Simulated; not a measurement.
# YCo5: levels of theory, part 2 of 4

The task, for YCo5: compare levels of theory.

DFT LDA, scalar-relativistic, plane waves, PAW, and further levels as typed in the inputs. The steps go on from the part before.

### 3 Single point: PBEsol

Contents of input.yaml:

```yaml
crystal:
  lattice:
    - [4.945, 0.0, 0.0]
    - [-2.4725, 4.2824956217, 0.0]
    - [0.0, 0.0, 3.968]
  atoms:
    - { symbol: "Y", position: [0.0, 0.0, 0.0], spin: -0.3 }
    - { symbol: Co, position: [0.3333333333, 0.6666666667, 0.0], spin: 1.6 }
    - { symbol: Co, position: [0.6666666667, 0.3333333333, 0.0], spin: 1.6 }
    - { symbol: Co, position: [0.5, 0.0, 0.5], spin: 1.6 }
    - { symbol: Co, position: [0.5, 0.5, 0.5], spin: 1.6 }
    - { symbol: Co, position: [0.0, 0.5, 0.5], spin: 1.6 }
magnetization:
  spin_polarized: true
scf:
  occupations: { method: gaussian, width: 0.05 }
output:
  forces: true
  stress: true
  populations: true
  dos: { de: 0.01, method: tetrahedron }
hamiltonian:
  xc: pbesol
kpoints:
  mp_grid: { grid: [16, 16, 20] }
```

On the command line:

```console
$ dft run input.yaml --threads 2 --pin off --max-ram 6144MiB --backend cpu --events-out ev --progress --plain --runs-dir out
```

Log:

```text
Warning: RAYON_NUM_THREADS=2 ignored (pool sized by the plan → 2); use --threads N
Engine: dft, aarch64-unknown-linux-gnu
Pseudopotentials: kind: paw
Pseudopotential: Y, paw, valence charge 11, recommended cutoff 420 eV (normal), Y.paw
Pseudopotential: Co, paw, valence charge 17, recommended cutoff 420 eV (normal), Co.paw
Functional definition: PBEsol
  exchange = pbesol_x
  correlation = pbesol_c
Crystal: 6 atoms, lattice volume = 84.030 Å³
Basis set: ecut = 420 eV, 1675 PW (Γ), exchange–correlation on 72×72×54 points (8 copies of the dense FFT grid, shifted against one another)
Bands: 63, of which v1, the nominal top of the filled ones, is band 48 counted from 1 (47 counted from 0)
Symmetry: 24 space group operations
Space group: P6/mmm (ITA 191), of the structure as read, at distance tolerance 4.4e-5 Å
Magnetic group: BNS 191.233 (UNI 1463), of the structure as read, at distance tolerance 4.4e-5 Å
k-points: 330 of 5120
Non-local potential: Y, projectors of the file, l = 0: 3, l = 1: 2, l = 2: 2, l = 3: 1
Non-local potential: Co, projectors of the file, l = 0: 3, l = 1: 2, l = 2: 3, l = 3: 1
PAW form: soft (Blöchl's): semilocal exchange-correlation on the pseudo side does not see the compensation charge
PAW frozen core: Y, regenerated for the run's functional, and the local potential with it (the file was generated under x = pbe(κ = 0.804, μ = 0.2195149727645171), c = pbe(β = 0.06672455060314922))
PAW frozen core: Co, regenerated for the run's functional, and the local potential with it (the file was generated under x = pbe(κ = 0.804, μ = 0.2195149727645171), c = pbe(β = 0.06672455060314922))
PAW one-centre angular grid: Y, 590 points (default); XC on 64 Gauss nodes
PAW one-centre angular grid: Co, 590 points (default); XC on 64 Gauss nodes
Initial density: superposition of atomic densities (chi_scale 0.1, normalization cell, long waves kept (reshape's long-wave potential 0.00 eV rms))
Starting moments: Σ|m| = 8.3 μB on 6 of 6 sites
Initial wavefunctions: pseudopotential atomic-orbital guess
Functional: x = pbesol(κ = 0.804, μ = 0.12345679012345678), c = pbesol(β = 0.046)
SCF iter   1: F=—  HF=-29262.604543 eV  |F-HF|=—  |Δ(HF+E_count)|=         —  Δρ=1.28e-1 (↑4.84e-2 ↓1.28e-1)  dr2=1.58e1  dr2_m=1.34e0  M=8.324 μB ∫|m|=9.176 μB  β_m=0.30  ethr=3.10e-3  ⟨swp⟩=5.3  Hψ=126583  notcnv=0  defer=139
Mixer restart at iter 1: flushing history
preconditioner: auto → Kerker (q_TF=auto, 2.790 Å⁻¹)  [metal: Δε(μ)=0.001 eV  Ē_g=8.423 eV  σ=0.050 eV  W_gap=0.01  n_scr=26 (ndim 8)  ℏωp=29.8 eV  f_vac=0.000  D(μ)=8.49/eV (n_scr^D=118)]
spin=Collinear: Kerker preconditioning applied to the charge; magnetization (m = ρ↑ − ρ↓) channel mixes plain (no charge-response kernel on spin).
SCF iter   2: F=—  HF=-29257.164885 eV  |F-HF|=—  |Δ(HF+E_count)|=    5.44e0  Δρ=4.55e-2 (↑2.24e-2 ↓4.55e-2)  dr2=6.94e-1  dr2_m=8.06e-1  M=8.141 μB ∫|m|=9.176 μB  β_m=0.35  ethr=3.10e-3  ⟨swp⟩=3.0  Hψ=83805  notcnv=0  defer=3764
SCF iter   3: F=—  HF=-29258.169805 eV  |F-HF|=—  |Δ(HF+E_count)|=    1.00e0  Δρ=2.16e-2 (↑2.16e-2 ↓1.23e-2)  dr2=2.99e-1  dr2_m=1.73e-1  M=7.818 μB ∫|m|=8.983 μB  β_m=0.53  ethr=7.23e-4  ⟨swp⟩=2.0  Hψ=53460  notcnv=0  defer=3798
SCF iter   4: F=—  HF=-29259.808612 eV  |F-HF|=—  |Δ(HF+E_count)|=    1.64e0  Δρ=1.70e-2 (↑1.70e-2 ↓1.53e-2)  dr2=8.56e-1  dr2_m=7.62e-3  M=7.455 μB ∫|m|=8.723 μB  β_m=0.76  ethr=3.11e-4  ⟨swp⟩=2.2  Hψ=63134  notcnv=0  defer=3794
SCF iter   5: F=—  HF=-29260.442626 eV  |F-HF|=—  |Δ(HF+E_count)|=   6.34e-1  Δρ=3.30e-3 (↑2.88e-3 ↓3.30e-3)  dr2=7.63e-2  dr2_m=1.75e-3  M=7.188 μB ∫|m|=8.547 μB  β_m=0.88  ethr=3.11e-4  ⟨swp⟩=3.0  Hψ=83649  notcnv=0  defer=3793
SCF iter   6: F=—  HF=-29260.429829 eV  |F-HF|=—  |Δ(HF+E_count)|=   1.28e-2  Δρ=7.32e-3 (↑3.80e-3 ↓7.32e-3)  dr2=6.19e-2  dr2_m=3.11e-3  M=7.175 μB ∫|m|=8.635 μB  β_m=0.69  ethr=7.95e-5  ⟨swp⟩=2.1  Hψ=68245  notcnv=0  defer=3903
SCF iter   7: F=—  HF=-29260.424655 eV  |F-HF|=—  |Δ(HF+E_count)|=   5.17e-3  Δρ=2.39e-3 (↑1.82e-3 ↓2.39e-3)  dr2=1.07e-2  dr2_m=2.01e-4  M=7.161 μB ∫|m|=8.629 μB  β_m=0.59  ethr=6.45e-5  ⟨swp⟩=2.0  Hψ=61741  notcnv=0  defer=3903
SCF iter   8: F=—  HF=-29260.426243 eV  |F-HF|=—  |Δ(HF+E_count)|=   1.59e-3  Δρ=1.23e-3 (↑6.49e-4 ↓1.23e-3)  dr2=2.67e-3  dr2_m=1.57e-4  M=7.164 μB ∫|m|=8.633 μB  β_m=0.79  ethr=1.11e-5  ⟨swp⟩=2.0  Hψ=55595  notcnv=0  defer=3903
SCF iter   9: F=—  HF=-29260.430209 eV  |F-HF|=—  |Δ(HF+E_count)|=   3.97e-3  Δρ=2.86e-4 (↑2.86e-4 ↓2.45e-4)  dr2=7.38e-5  dr2_m=3.92e-5  M=7.191 μB ∫|m|=8.655 μB  β_m=0.90  ethr=2.78e-6  ⟨swp⟩=2.0  Hψ=60223  notcnv=0  defer=3903
SCF iter  10: F=—  HF=-29260.430256 eV  |F-HF|=—  |Δ(HF+E_count)|=   4.78e-5  Δρ=1.85e-4 (↑1.08e-4 ↓1.85e-4)  dr2=5.72e-5  dr2_m=1.51e-6  M=7.190 μB ∫|m|=8.656 μB  β_m=0.88  ethr=7.68e-8  ⟨swp⟩=2.4  Hψ=62424  notcnv=0  defer=3901
SCF iter  11: F=—  HF=-29260.430258 eV  |F-HF|=—  |Δ(HF+E_count)|=   1.73e-6  Δρ=8.31e-5 (↑1.29e-5 ↓8.31e-5)  dr2=4.89e-6  dr2_m=1.21e-6  M=7.190 μB ∫|m|=8.657 μB  β_m=0.94  ethr=5.96e-8  ⟨swp⟩=2.0  Hψ=54474  notcnv=0  defer=3901
SCF iter  12: F=—  HF=-29260.430259 eV  |F-HF|=—  |Δ(HF+E_count)|=   5.94e-7  Δρ=2.47e-5 (↑1.08e-5 ↓2.47e-5)  dr2=8.04e-7  dr2_m=5.49e-8  M=7.189 μB ∫|m|=8.656 μB  β_m=0.97  ethr=5.09e-9  ⟨swp⟩=2.0  Hψ=55462  notcnv=0  defer=3901
SCF iter  13: F=—  HF=-29260.430258 eV  |F-HF|=—  |Δ(HF+E_count)|=   8.86e-8  Δρ=1.91e-5 (↑3.34e-6 ↓1.91e-5)  dr2=3.03e-7  dr2_m=7.51e-8  M=7.190 μB ∫|m|=8.656 μB  β_m=0.93  ethr=8.38e-10  ⟨swp⟩=2.0  Hψ=57443  notcnv=0  defer=3901
SCF iter  14: F=—  HF=-29260.430259 eV  |F-HF|=—  |Δ(HF+E_count)|=   8.55e-8  Δρ=7.84e-6 (↑2.85e-6 ↓7.84e-6)  dr2=6.60e-8  dr2_m=5.26e-9  M=7.190 μB ∫|m|=8.656 μB  β_m=0.96  ethr=3.16e-10  ⟨swp⟩=2.0  Hψ=56750  notcnv=0  defer=3901
SCF iter  15: F=-29260.430259 eV  HF=-29260.430259 eV  |F-HF|=4.73e-8  |Δ(HF+E_count)|=   4.28e-9  Δρ=6.47e-6 (↑2.01e-6 ↓6.47e-6)  dr2=5.59e-8  dr2_m=4.21e-9  M=7.189 μB ∫|m|=8.656 μB  ethr=6.88e-11  ⟨swp⟩=7.3  Hψ=151028  notcnv=0
SCF 1 converged in 15 iterations: F = -29260.430259 eV  dr2 = 5.59e-8
SCF converged after 15 iterations
Magnetization: 7.1895 μB (51.5947 up, 44.4053 down)
Absolute magnetization: 8.6571 μB (∫|ρ↑−ρ↓|, with the PAW one-centre terms)
Spin contamination: 0.2792 ħ² per cell (⟨S²⟩ above its minimum at these occupations)
Per-site moments (μB) at R_I (Å): [(-0.1800114071100697, 1.1776862959694314), (1.5620903607620182, 1.0082235927256165), (1.5620903607620182, 1.0082235927256165), (1.5909129739216772, 1.0082235927256165), (1.5909129739216774, 1.0082235927256165), (1.590912973921678, 1.0082235927256165)]
Free energy (F): -29260.430259 eV
Harris-Foulkes:  -29260.430259 eV  (|F-HF|=4.73e-8)
Internal energy: -29260.415497 eV  (E = F + TS)
E sigma→0 (E₀):  -29260.422878 eV
Entropy (-TS):   -0.014761 eV (-2.460 meV/atom)
Fermi energy:    15.486556 eV
--- Per-component energies (eV) ---
  E_band       = -1533.002573
  E_kinetic    = 2574.416561
  E_local      = -17833.830753  (includes V_loc(G=0)·N_el)
  E_nonlocal   = 2330.018418
  E_hartree    = 7554.319358
  E_xc         = -959.384530
  E_vxc        = -1219.244580  (∫ρ·V_xc dr)
  E_paw        = -10187.756810  (= ΣΔE_a)
  E_vpaw       = -2492.969748  (= ΣTr[D̂ρ^β])
  E_aug_tail   = 0.000365  (compensation charges beyond the density's cutoff)
  E_ewald      = -12739.288976
  E_core_change = 1.090869  (= ΣΔE_core)
  E_smearing   = -0.014761  (= −TS)
  E_closure    = -0.000000  (closes the sum)
  Σ components = -29260.430259   (vs F -29260.430259, Δ=0.00e0)
--- Forces (eV/Å), atoms counted from 1 ---
  atom   1  Y     -0.00000000     0.00000000     0.00000000
  atom   2  Co     0.00000000     0.00000000     0.00000000
  atom   3  Co     0.00000000    -0.00000000     0.00000000
  atom   4  Co     0.00000000     0.00000000     0.00000000
  atom   5  Co     0.00000000     0.00000000     0.00000000
  atom   6  Co     0.00000000    -0.00000000     0.00000000
  max |Σ_I F_I| component: 7.99e-29 eV/Å
--- Stress (GPa, compression-positive) ---
       -8.993453       0.000000       0.000000
        0.000000      -8.993453       0.000000
        0.000000       0.000000      -9.828986
  P = ⅓ Tr σ = -9.2720 GPa (-92.720 kbar)
--- Band table (eV; the first three rows and the last of 660) ---
  k-point 0 ↑: bands = ["-80.2240", "-80.1845", "-80.1845", "-80.1429", "-80.1369", "-43.7779", "-43.7651", "-43.6482", "-43.6482", "-43.6204", "-43.5692", "-43.5692", "-43.5252", "-43.5252", "-43.5234", "-43.5234", "-43.4932", "-43.4715", "-43.4715", "-43.4546", "-26.2159", "-6.3023", "-6.3023", "-6.2404", "7.5618", "10.5084", "11.6220", "11.6220", "11.6669", "11.6669", "11.8077", "11.8271", "11.9929", "11.9929", "12.3553", "12.8019", "12.8019", "13.1183", "13.1183", "13.5170", "13.5170", "13.5411", "13.7985", "13.8974", "13.8974", "14.1579", "14.1579", "15.0143", "15.0245", "15.0245", "16.3933", "16.6612", "16.6612", "16.8623", "17.5396", "17.8913", "17.8913", "19.7305", "19.7305", "23.3072", "23.6532", "23.6532", "25.9098"]
  k-point 1 ↑: bands = ["-80.2238", "-80.1845", "-80.1845", "-80.1429", "-80.1371", "-43.7805", "-43.7633", "-43.6479", "-43.6479", "-43.6179", "-43.5733", "-43.5733", "-43.5251", "-43.5251", "-43.5194", "-43.5194", "-43.4932", "-43.4719", "-43.4719", "-43.4565", "-26.2158", "-6.3021", "-6.3021", "-6.2436", "7.5895", "10.5160", "11.6316", "11.6316", "11.6549", "11.6549", "11.7327", "11.8165", "12.0006", "12.0006", "12.4681", "12.8189", "12.8189", "13.0914", "13.0914", "13.5289", "13.5513", "13.5513", "13.7974", "13.8981", "13.8981", "14.1620", "14.1620", "14.9940", "14.9940", "15.0143", "16.3921", "16.6298", "16.6464", "16.6464", "17.7005", "17.8188", "17.8188", "19.8373", "19.8373", "23.4164", "23.6233", "23.6233", "25.8130"]
  k-point 2 ↑: bands = ["-80.2231", "-80.1845", "-80.1845", "-80.1429", "-80.1377", "-43.7874", "-43.7577", "-43.6470", "-43.6470", "-43.6108", "-43.5825", "-43.5825", "-43.5247", "-43.5247", "-43.5101", "-43.5101", "-43.4932", "-43.4733", "-43.4733", "-43.4622", "-26.2153", "-6.3014", "-6.3014", "-6.2530", "7.6720", "10.5377", "11.5543", "11.6213", "11.6213", "11.6598", "11.6598", "11.8413", "12.0242", "12.0242", "12.7008", "12.8650", "12.8650", "13.0305", "13.0305", "13.4927", "13.6342", "13.6342", "13.7944", "13.9006", "13.9006", "14.1756", "14.1756", "14.9052", "14.9052", "15.0144", "16.1655", "16.3886", "16.6019", "16.6019", "17.6411", "17.6411", "17.9732", "20.1160", "20.1160", "23.5325", "23.5325", "23.7063", "25.4621"]
  k-point 329 ↓: bands = ["-78.2999", "-78.2975", "-78.2891", "-78.2888", "-78.2831", "-41.9045", "-41.8875", "-41.8317", "-41.8074", "-41.8029", "-41.7205", "-41.7083", "-41.7055", "-41.6961", "-41.6906", "-41.6632", "-41.6597", "-41.6588", "-41.6545", "-41.6360", "-26.3261", "-6.5117", "-6.4583", "-6.4550", "11.1312", "11.3652", "11.6721", "11.6860", "12.4613", "12.5192", "13.4048", "13.4475", "13.4512", "13.4915", "13.5606", "14.0935", "14.1047", "14.1166", "14.1422", "14.2134", "14.3733", "14.8652", "15.1137", "15.1764", "15.4852", "15.5622", "15.7114", "15.7408", "15.9926", "16.2121", "16.2983", "16.7114", "16.8621", "16.9345", "17.6773", "19.4808", "19.5777", "19.6420", "20.0547", "20.8008", "25.0074", "25.2309", "25.4826"]
--- Löwdin populations: 6 sites ---
  site symbol       q [e]    m [muB]
     0      Y     11.1537    -0.4640
     1     Co     16.7421     1.5751
     2     Co     16.7421     1.5751
     3     Co     16.7632     1.5950
     4     Co     16.7632     1.5950
     5     Co     16.7632     1.5950
  spilling = 0.011170 (of n_electrons = 96.000000)
```

Wall time 4.3 min (2 threads of Arm Neoverse V1, shared host); peak memory 2.2 GiB.

Per atom:

| atom | moment in the atom's sphere (μB) | Löwdin electrons |
| --- | --- | --- |
| Y1 | -0.18 | 11.15 |
| Co2 | 1.56 | 16.74 |
| Co3 | 1.56 | 16.74 |
| Co4 | 1.59 | 16.76 |
| Co5 | 1.59 | 16.76 |
| Co6 | 1.59 | 16.76 |

The Löwdin counts miss 1.07 of the 96 electrons, which the atomic orbitals do not span, so they are no charges.

States per cell in windows of 1 eV, from dos.tsv and pdos.tsv (zero at the Fermi level):

```csv
from,to,total
-7,-6,0.79
-6,-5,1.25
-5,-4,3.07
-4,-3,9.15
-3,-2,11.42
-2,-1,14.99
-1,0,7.08
0,1,7.61
1,2,4.00
2,3,3.30
3,4,2.48
4,5,2.17
5,6,2.09
```

A further 48 or so states lie below the table's range.

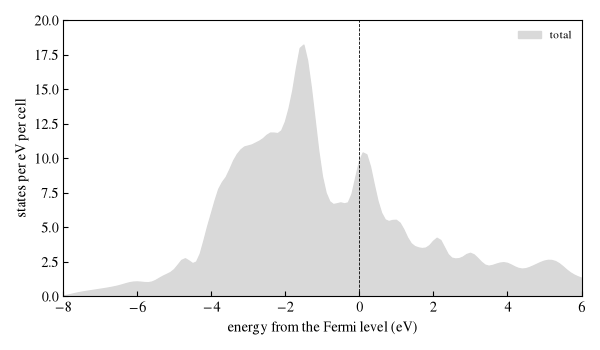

Density of states, smoothed over about 0.40 eV.

[end of part 2 of 4]
